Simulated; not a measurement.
# AgBr: phonon dispersion

AgBr (space group Fm3̄m, No. 225), a = 5.841 Å. The phonons were computed with PBE by density-functional perturbation theory on 4 × 4 × 4 wavevectors, at the computed lattice constants.

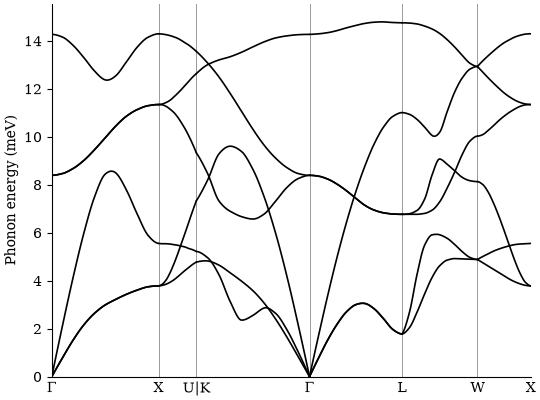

With two atoms in the primitive cell there are six branches, three of them acoustic. The highest frequency on these lines is 14.8 meV, at L. The zero-point energy comes to 12.3 meV per atom. Close to Γ the long-range electric field of the longitudinal optical vibrations matters: towards X the highest mode starts at 14.3 meV, while without that field no zone-centre mode would lie above 8.4 meV.

| point | frequencies (meV) |
| --- | --- |
| Γ | 0.0 (3×), 8.4 (2×), 14.3 |
| X | 3.8 (2×), 5.6, 11.3 (2×), 14.3 |
| U, K | 4.8, 5.2, 7.3, 9.3, 12.6, 13.6 |
| L | 1.8 (2×), 6.8 (2×), 11.0, 14.8 |
| W | 4.9 (2×), 8.1, 10.0, 12.9 (2×) |

Cost of the run (DFPT phonons, PBE, AgBr, 2 atoms, k-mesh 8×8×8, cutoff 420 eV, q-mesh 4×4×4): 87 s of wall time on 4 threads of Arm Neoverse V2, shared host.
